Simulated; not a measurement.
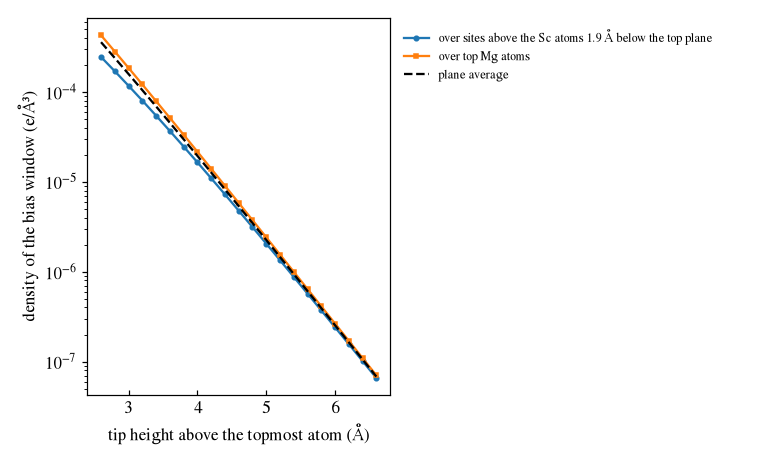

Approach curves over MgSc(100) (Pm-3m bulk, the cell from a database of computed structures, not from a measurement, 8 atomic planes (those closer than 0.6 Å count as one), 13 Å, Mg-terminated) at a sample bias of +0.50 V.

Images follow the Tersoff–Hamann model: the current is the local density of the sample's states between the Fermi level and the bias, at the tip's centre. Bias windows are sharp sums over the levels of the k mesh.

Level of theory: DFT PBE, scalar-relativistic, plane waves, PAW. Cutoff 420 eV, 16 × 16 k-points, Gaussian smearing 0.1 eV, dipole correction. The slab is a cut without reconstruction beyond its cell, at the source's lattice constants, with its lower half held fixed and the rest relaxed. No spin polarisation. The run couldn't confirm all of its levels under its output density. The run warns that the functional's potential is rough in the thin density of the vacuum, where the tip is; weak contrasts and barriers may feel it.

Estimate the decay constant and the apparent barrier, and compare with the vacuum level, which the run puts 3.44 eV above zero bias.

Near 4 Å the plane average falls as exp(−2.13 z/Å), a factor of 8.4 per ångström, which gives an apparent barrier of 4.3 eV (0.952 eV Å² times the slope squared). The upper edge of the window lies 2.94 eV under the vacuum level. The apparent barrier is above 2.94 eV. At 4 Å the 0.25 eV of states nearest the upper edge carry 49 % of the density. The value exceeds even the 3.44 eV between the vacuum level and the deepest states of the window, so their depth alone doesn't explain it. States away from the zone centre decay faster, since their momentum along the surface adds to the barrier, and that may account for the rest.

Time and hardware: of two timed runs behind this (inputs of 8 atoms), the shorter needed 63 s of wall time and the longer 4.1 min, on one thread of Arm Neoverse V2. Among them: PBE relaxation, 63 s. Launch command: `dft run input.yaml --threads 1 --pin off --max-ram 2211MiB --backend cpu --events-out ev --progress --plain --runs-dir out`. The hosts were shared with other jobs. The program was a development build.
